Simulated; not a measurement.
# Os 5d states at the surface of Os

A free-standing slab of Os with (001) faces, 6 atomic layers thick. Calculated with the PBEsol functional (a plane-wave cutoff of 420 eV and 18 × 18 × 1 k-points). Curves are smoothed (Gaussian, σ = 0.15 eV).

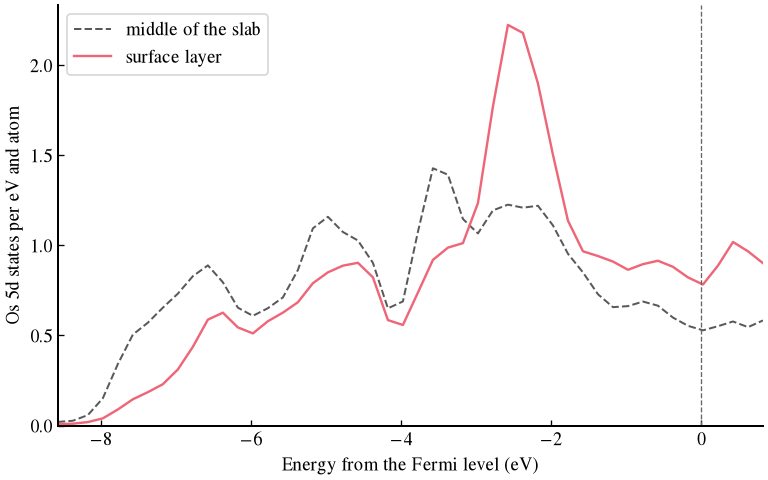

In the range drawn the filled Os 5d states of a surface atom lie at −3.16 eV on average, those of an atom in the middle of the slab at −3.83 eV. At the Fermi level the surface atom has 0.79 Os 5d states per eV, the inner one 0.53.

The run has no spin–orbit coupling, which matters for Os. So thin a slab has no true bulk in its middle.

Run time: 11 s on 4 threads of Intel Xeon at 2.80GHz (Skylake/Cascade Lake), shared host (SCF, states at listed k-points and DOS, PBEsol, Os, 6 atoms, k-mesh 18×18×1, cutoff 420 eV).
